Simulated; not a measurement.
# Preparing Li6MgBr8 (Fm-3m) as a host crystal, part 3 of 3

Aim: the runs on the perfect crystal Li6MgBr8 (Fm-3m) that a defect calculation needs first.

Plane-wave PAW DFT, r2SCAN; relaxation of the host's cell and atoms (the session's first sound run).

So far: The structure; Host cell relaxation; Primitive cell on a dense mesh; Self-consistent run; Defect free supercell relaxed from its symmetric sites.

## Step 6: Defect free supercell relaxed from displaced atoms

This step: plane-wave PAW DFT, r2SCAN; relaxation of the defect-free supercell from random displacements, a test of the host's stability.

Input file pristine.rattled/input.yaml:

```yaml
crystal:
  lattice:
    - [10.9796123411, 0.0, 0.0]
    - [0.0, 10.9796123411, 0.0]
    - [0.0, 0.0, 10.9796123411]
  atoms:
    - { symbol: Li, position: [0.25, 0.0, 0.25] }
    - { symbol: Li, position: [0.25, 0.5, 0.75] }
    - { symbol: Li, position: [0.75, 0.0, 0.75] }
    - { symbol: Li, position: [0.75, 0.5, 0.25] }
    - { symbol: Li, position: [0.0, 0.25, 0.25] }
    - { symbol: Li, position: [0.0, 0.75, 0.75] }
    - { symbol: Li, position: [0.5, 0.25, 0.75] }
    - { symbol: Li, position: [0.5, 0.75, 0.25] }
    - { symbol: Li, position: [0.0, 0.25, 0.75] }
    - { symbol: Li, position: [0.0, 0.75, 0.25] }
    - { symbol: Li, position: [0.5, 0.25, 0.25] }
    - { symbol: Li, position: [0.5, 0.75, 0.75] }
    - { symbol: Li, position: [0.25, 0.0, 0.75] }
    - { symbol: Li, position: [0.25, 0.5, 0.25] }
    - { symbol: Li, position: [0.75, 0.0, 0.25] }
    - { symbol: Li, position: [0.75, 0.5, 0.75] }
    - { symbol: Li, position: [0.25, 0.25, 0.0] }
    - { symbol: Li, position: [0.25, 0.75, 0.5] }
    - { symbol: Li, position: [0.75, 0.25, 0.5] }
    - { symbol: Li, position: [0.75, 0.75, 0.0] }
    - { symbol: Li, position: [0.25, 0.25, 0.5] }
    - { symbol: Li, position: [0.25, 0.75, 0.0] }
    - { symbol: Li, position: [0.75, 0.25, 0.0] }
    - { symbol: Li, position: [0.75, 0.75, 0.5] }
    - { symbol: Mg, position: [0.0, 0.0, 0.0] }
    - { symbol: Mg, position: [0.0, 0.5, 0.5] }
    - { symbol: Mg, position: [0.5, 0.0, 0.5] }
    - { symbol: Mg, position: [0.5, 0.5, 0.0] }
    - { symbol: Br, position: [0.25, 0.25, 0.25] }
    - { symbol: Br, position: [0.25, 0.75, 0.75] }
    - { symbol: Br, position: [0.75, 0.25, 0.75] }
    - { symbol: Br, position: [0.75, 0.75, 0.25] }
    - { symbol: Br, position: [0.25, 0.25, 0.75] }
    - { symbol: Br, position: [0.25, 0.75, 0.25] }
    - { symbol: Br, position: [0.75, 0.25, 0.25] }
    - { symbol: Br, position: [0.75, 0.75, 0.75] }
    - { symbol: Br, position: [0.0, 0.2432883482, 0.0] }
    - { symbol: Br, position: [0.0, 0.7432883482, 0.5] }
    - { symbol: Br, position: [0.5, 0.2432883482, 0.5] }
    - { symbol: Br, position: [0.5, 0.7432883482, 0.0] }
    - { symbol: Br, position: [0.2567116518, 0.0, 0.5] }
    - { symbol: Br, position: [0.2567116518, 0.5, 0.0] }
    - { symbol: Br, position: [0.7567116518, 0.0, 0.0] }
    - { symbol: Br, position: [0.7567116518, 0.5, 0.5] }
    - { symbol: Br, position: [0.2432883482, 0.0, 0.0] }
    - { symbol: Br, position: [0.2432883482, 0.5, 0.5] }
    - { symbol: Br, position: [0.7432883482, 0.0, 0.5] }
    - { symbol: Br, position: [0.7432883482, 0.5, 0.0] }
    - { symbol: Br, position: [0.0, 0.0, 0.7567116518] }
    - { symbol: Br, position: [0.0, 0.5, 0.2567116518] }
    - { symbol: Br, position: [0.5, 0.0, 0.2567116518] }
    - { symbol: Br, position: [0.5, 0.5, 0.7567116518] }
    - { symbol: Br, position: [0.0, 0.0, 0.2432883482] }
    - { symbol: Br, position: [0.0, 0.5, 0.7432883482] }
    - { symbol: Br, position: [0.5, 0.0, 0.7432883482] }
    - { symbol: Br, position: [0.5, 0.5, 0.2432883482] }
    - { symbol: Br, position: [0.0, 0.2567116518, 0.5] }
    - { symbol: Br, position: [0.0, 0.7567116518, 0.0] }
    - { symbol: Br, position: [0.5, 0.2567116518, 0.0] }
    - { symbol: Br, position: [0.5, 0.7567116518, 0.5] }
basis:
  ecutwfc: 500
  xc_grid: 2
hamiltonian:
  xc: r2scan
kpoints:
  mp_grid: { grid: [1, 1, 1] }
scf:
  occupations: { method: fermi_dirac, width: 0.01 }
  max_iter: 80
output:
  forces: true
relax:
  f_tol: 0.01
  max_steps: 120
  random_displacement: { amplitude: 0.08, seed: 57 }
checkpoint:
  write: "../pristine.rattled.run"
  compress: false
  write_wavefunctions: false
  write_every: 100000
```

Command:

```
$ dft run input.yaml --threads 4 --pin off --max-ram 7536MiB --backend cpu --events-out ev --progress --plain --runs-dir out
```

Numbers of over 12 decimals in the logs are rounded to 6 here.

The log of the run:

```text
[...]
Crystal: 60 atoms, lattice volume = 1323.613 Å³
Basis set: ecut = 500 eV, 33401 PW (Γ), exchange–correlation on 162×162×162 points (8 copies of the dense FFT grid, shifted against one another)
Bands: 228, of which v1, the nominal top of the filled ones, is band 168 counted from 1 (167 counted from 0)
Symmetry: 1 space group operations
k-points: 1
[...]
SCF iter   1: F=—  HF=-102102.838850 eV  |F-HF|=—  |Δ(HF+E_count)|=         —  Δρ=3.25e-3  dr2=1.70e-1  dr2_τ=1.03e-1  ethr=1.77e-3  ⟨swp⟩=7.0  Hψ=1039  notcnv=0  defer=48
[...]
SCF iter   6: F=-102103.434663 eV  HF=-102103.434663 eV  |F-HF|=3.06e-8  |Δ(HF+E_count)|=   4.82e-7  Δρ=2.09e-6  dr2=1.07e-7  dr2_τ=4.58e-9  ethr=4.70e-10  ⟨swp⟩=2.0  Hψ=702  notcnv=0
SCF 1 converged in 6 iterations: F = -102103.434663 eV  dr2 = 1.07e-7
[...]
relax step   1: F+E_penalty+E_count = -102103.43466322 eV  Δ(F+E_penalty+E_count) = +0.000e0 eV  max|allowed force component| = 4.796e-1 eV/Å  Δτ_max = 0.0000 Å  (6 SCF iters, dr2 threshold 2.50e-6 eV, accepted)
[...]
relax step   2: F+E_penalty+E_count = -102103.48518828 eV  Δ(F+E_penalty+E_count) = -5.053e-2 eV  max|allowed force component| = 3.978e-1 eV/Å  Δτ_max = 0.1915 Å  (6 SCF iters, dr2 threshold 1.44e-5 eV, accepted)
relax step   3: F+E_penalty+E_count = -102103.88689918 eV  Δ(F+E_penalty+E_count) = -4.017e-1 eV  max|allowed force component| = 1.366e-2 eV/Å  Δτ_max = 0.1176 Å  (6 SCF iters, dr2 threshold 9.89e-6 eV, accepted)
relax step   4: F+E_penalty+E_count = -102103.88689930 eV  Δ(F+E_penalty+E_count) = -1.268e-7 eV  max|allowed force component| = 1.359e-2 eV/Å  Δτ_max = 0.0000 Å  (3 SCF iters, accepted)
SCF iter   1: F=—  HF=-102103.885103 eV  |F-HF|=—  |Δ(HF+E_count)|=         —  Δρ=5.65e-4  dr2=3.13e-3  dr2_τ=3.75e-3  ethr=6.64e-6  ⟨swp⟩=4.0  Hψ=407  notcnv=0  defer=20
[...]
SCF iter   5: F=-102103.888154 eV  HF=-102103.888154 eV  |F-HF|=2.30e-8  |Δ(HF+E_count)|=   5.48e-7  Δρ=1.63e-6  dr2=3.23e-8  dr2_τ=2.05e-9  ethr=2.98e-11  ⟨swp⟩=4.0  Hψ=671  notcnv=0
SCF 5 converged in 5 iterations: F = -102103.888154 eV  dr2 = 3.23e-8
relax step   5: F+E_penalty+E_count = -102103.88815407 eV  Δ(F+E_penalty+E_count) = -1.255e-3 eV  max|allowed force component| = 2.295e-3 eV/Å  Δτ_max = 0.0166 Å  (5 SCF iters, accepted)
[...]
SCF iter   2: F=-102103.888154 eV  HF=-102103.888154 eV  |F-HF|=1.02e-8  |Δ(HF+E_count)|=   1.86e-8  Δρ=9.56e-7  dr2=1.06e-8  dr2_τ=6.17e-10  ethr=9.60e-12  ⟨swp⟩=3.0  Hψ=531  notcnv=0
SCF 6 converged in 2 iterations: F = -102103.888154 eV  dr2 = 1.06e-8
SCF converged after 2 iterations
Free energy (F): -102103.888154 eV
[...]
Internal energy: -102103.888154 eV  (E = F + TS)
E sigma→0 (E₀):  -102103.888154 eV
Fermi energy:    4.556327 eV
[...]
--- Forces (eV/Å), atoms counted from 1 ---
  atom   1  Li     0.00066150    -0.00003900     0.00082876
  atom   2  Li    -0.00014969    -0.00055030     0.00115299
  atom   3  Li     0.00066333    -0.00053341     0.00109630
  atom   4  Li    -0.00043900     0.00009829     0.00104867
  atom   5  Li    -0.00087519     0.00097948     0.00017585
  atom   6  Li    -0.00032180    -0.00013730     0.00070177
  atom   7  Li    -0.00052113     0.00032442     0.00076672
  atom   8  Li    -0.00070240     0.00115012     0.00113152
  atom   9  Li    -0.00032611    -0.00031651     0.00014894
  atom  10  Li    -0.00076841     0.00078714     0.00064147
  atom  11  Li    -0.00105398     0.00071878     0.00066572
  atom  12  Li    -0.00036118    -0.00024596     0.00116604
  atom  13  Li     0.00030249    -0.00017486     0.00072187
  atom  14  Li    -0.00037055     0.00050675     0.00070890
  atom  15  Li     0.00041143    -0.00001675     0.00126430
  atom  16  Li     0.00034639    -0.00045607     0.00150816
  atom  17  Li     0.00048412    -0.00011772    -0.00173568
  atom  18  Li    -0.00016606    -0.00086771    -0.00074391
  atom  19  Li     0.00015504    -0.00028713    -0.00078689
  atom  20  Li     0.00002579     0.00107364    -0.00007728
  atom  21  Li    -0.00028394    -0.00057685    -0.00149717
  atom  22  Li    -0.00047285    -0.00048760    -0.00129282
  atom  23  Li    -0.00016033     0.00011222    -0.00119971
  atom  24  Li    -0.00084410    -0.00056233     0.00017242
  atom  25  Mg     0.00083350     0.00039616     0.00251581
  atom  26  Mg    -0.00000326    -0.00026906     0.00236500
  atom  27  Mg     0.00026016     0.00055139     0.00259678
  atom  28  Mg     0.00114759    -0.00005588     0.00274067
  atom  29  Br    -0.00008538     0.00012746    -0.00059696
  atom  30  Br     0.00008007     0.00010357    -0.00065138
  atom  31  Br     0.00012539    -0.00009025    -0.00022695
  atom  32  Br     0.00003005     0.00006309    -0.00015680
  atom  33  Br     0.00015982     0.00022597    -0.00073857
  atom  34  Br    -0.00035376     0.00013608    -0.00073030
  atom  35  Br    -0.00028090    -0.00008857    -0.00062082
  atom  36  Br     0.00013634     0.00004550    -0.00020989
  atom  37  Br     0.00044227     0.00000855     0.00069494
  atom  38  Br    -0.00000286    -0.00049185     0.00029142
  atom  39  Br     0.00021424     0.00040026     0.00046619
  atom  40  Br     0.00012643     0.00000863     0.00053107
[...]
atom  49  Br     0.00040804     0.00014281     0.00067805
  atom  50  Br    -0.00002295     0.00007778     0.00073053
  atom  51  Br     0.00029936     0.00025475     0.00099982
  atom  52  Br     0.00031350    -0.00014487     0.00065016
  atom  53  Br     0.00012118     0.00012893     0.00087336
  atom  54  Br     0.00005339    -0.00005028     0.00084131
  atom  55  Br     0.00028820    -0.00024902     0.00103059
  atom  56  Br    -0.00009098     0.00021279     0.00089087
  atom  57  Br    -0.00012021    -0.00003973     0.00040254
  atom  58  Br     0.00001839     0.00041352     0.00031838
  atom  59  Br     0.00023465     0.00008156     0.00043059
  atom  60  Br    -0.00010547     0.00027214     0.00046116
  max |Σ_I F_I| component: 2.71e-2 eV/Å
--- Relaxed structure (5 steps of the walk, 5 accepted, 0 SCFs on fresh bases) ---
  F+E_penalty+E_count = -102103.88815407 eV   max|allowed force component| = 2.295e-3 eV/Å
  atoms:
    - { symbol: Li, position: [0.250010, 2.4994896342948542e-5, 0.250822] }
    - { symbol: Li, position: [0.250099, 0.500154, 0.750801] }
    - { symbol: Li, position: [0.749994, 0.000130, 0.750743] }
    - { symbol: Li, position: [0.750226, 0.500007, 0.250711] }
    - { symbol: Li, position: [0.000211, 0.249867, 0.250984] }
    - { symbol: Li, position: [0.000127, 0.750124, 0.750828] }
    - { symbol: Li, position: [0.500119, 0.250032, 0.750840] }
    - { symbol: Li, position: [0.500206, 0.749853, 0.250779] }
    - { symbol: Li, position: [0.000112, 0.250134, 0.750940] }
    - { symbol: Li, position: [0.000216, 0.749869, 0.250781] }
    - { symbol: Li, position: [0.500225, 0.249874, 0.250808] }
    - { symbol: Li, position: [0.500128, 0.750073, 0.750739] }
    - { symbol: Li, position: [0.249978, 0.000116, 0.750831] }
    - { symbol: Li, position: [0.250178, 0.499979, 0.250846] }
    - { symbol: Li, position: [0.749980, 1.6280624446579157e-6, 0.250697] }
    - { symbol: Li, position: [0.749996, 0.500131, 0.750650] }
    - { symbol: Li, position: [0.249995, 0.250108, 0.001013] }
    - { symbol: Li, position: [0.250173, 0.750232, 0.500880] }
    - { symbol: Li, position: [0.750117, 0.250139, 0.500875] }
    - { symbol: Li, position: [0.750120, 0.749887, 0.000733] }
    - { symbol: Li, position: [0.250172, 0.250198, 0.501013] }
    - { symbol: Li, position: [0.250176, 0.750167, 0.000933] }
    - { symbol: Li, position: [0.750076, 0.250034, 0.000902] }
    - { symbol: Li, position: [0.750263, 0.750189, 0.500713] }
    - { symbol: Mg, position: [-1.7218142226383106e-5, 2.1685325166042326e-5, 0.000848] }
    - { symbol: Mg, position: [0.000137, 0.500107, 0.500861] }
    - { symbol: Mg, position: [0.500075, 2.6541421081721553e-5, 0.500808] }
    - { symbol: Mg, position: [0.499998, 0.500029, 0.000822] }
    - { symbol: Br, position: [0.250095, 0.250024, 0.250867] }
    - { symbol: Br, position: [0.250086, 0.750099, 0.750843] }
    - { symbol: Br, position: [0.750061, 0.250084, 0.750795] }
    - { symbol: Br, position: [0.750110, 0.750006, 0.250764] }
    - { symbol: Br, position: [0.250060, 0.250066, 0.750873] }
    - { symbol: Br, position: [0.250130, 0.750036, 0.250835] }
    - { symbol: Br, position: [0.750117, 0.250032, 0.250837] }
    - { symbol: Br, position: [0.750071, 0.750061, 0.750773] }
    - { symbol: Br, position: [1.7527588233597164e-5, 0.243158, 0.000858] }
    - { symbol: Br, position: [0.000131, 0.743229, 0.500808] }
    - { symbol: Br, position: [0.500089, 0.243153, 0.500809] }
    - { symbol: Br, position: [0.500076, 0.743150, 0.000802] }
    - { symbol: Br, position: [0.256951, 8.134017704628757e-5, 0.500819] }
    - { symbol: Br, position: [0.256899, 0.500067, 0.000844] }
    - { symbol: Br, position: [0.756886, 2.727943595194647e-5, 0.000795] }
    - { symbol: Br, position: [0.757008, 0.500104, 0.500768] }
    - { symbol: Br, position: [0.243120, 7.896055533517119e-5, 0.000837] }
    - { symbol: Br, position: [0.243249, 0.500117, 0.500841] }
    - { symbol: Br, position: [0.743192, 6.189609097873228e-5, 0.500780] }
    - { symbol: Br, position: [0.743144, 0.500020, 0.000766] }
    - { symbol: Br, position: [1.5419860008163926e-5, 6.636477050131309e-5, 0.757712] }
    - { symbol: Br, position: [0.000140, 0.500016, 0.257715] }
    - { symbol: Br, position: [0.500060, -2.767156550457126e-6, 0.257671] }
    - { symbol: Br, position: [0.500028, 0.500053, 0.757685] }
    - { symbol: Br, position: [3.8523814256227836e-5, -7.552675260396404e-6, 0.243967] }
    - { symbol: Br, position: [7.891064295756939e-5, 0.500103, 0.743967] }
    - { symbol: Br, position: [0.500051, 6.361478683792863e-5, 0.743936] }
    - { symbol: Br, position: [0.500107, 0.499988, 0.243946] }
    - { symbol: Br, position: [0.000124, 0.256973, 0.500872] }
    - { symbol: Br, position: [7.683858616919186e-5, 0.756903, 0.000814] }
    - { symbol: Br, position: [0.500043, 0.256912, 0.000820] }
    - { symbol: Br, position: [0.500118, 0.756921, 0.500801] }
```

Run time: 20 s. Hardware: 4 threads of AMD EPYC 9R45, shared host; peak memory 1.8 GiB; 75 s of CPU time.

Step by step:

```csv
step,energy less that of the first step (eV),largest force component (eV/Å)
1,0.0000,0.4796
2,-0.0505,0.3978
3,-0.4522,0.0137
4,-0.4522,0.0136
5,-0.4535,0.0023
```

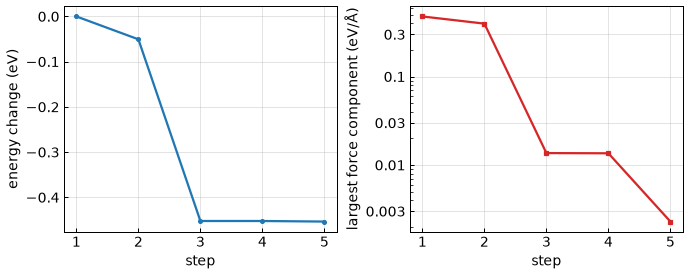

Energy and largest force along the relaxation.

The relaxation ends 7.6 meV an atom lower than the displaced start, with a largest force component of 0.0023 eV/Å.

## Step 7: Results

| Item | Value |
| --- | --- |
| primitive cell vectors, lengths | 7.764, 7.764, 7.764 Å |
| supercell relaxed in its symmetry less the displaced and relaxed one | 0.000 eV |
| energy an atom at the zone centre alone less that on the dense mesh | 0.007 eV |

What this shows: Step 2: The cell grew by 1.7 % in volume. Step 2: First to last step the energy falls by 0.007 eV, across changes of basis; the largest move, 0.013 Å, is that of Br10 and 5 other atoms alike. Step 6: The energy fell by 0.453 eV from the randomly displaced start; the atoms end within 0.005 Å of the sites as typed, once the mean shift is taken out. The displaced cell ends within 0.01 eV of the symmetric one relaxed in its symmetry, so no lower structure shows in this supercell. All at zero temperature.

[Logs are printed without paths, hosts, clocks, repeated set-up lines and the standing remarks that a program may print on its own settings, such as how far it seeks lower states.]

[Hosts, paths, dates, database ids (printed as entryN), source tags and the programs' standing remarks are cut or masked in the printed files.]

[Runs of the host that timed out are not shown.]

[For some hosts the program warned that the k-mesh of the response run may be too coarse for force constants and the static dielectric constant; such warnings are not always shown.]
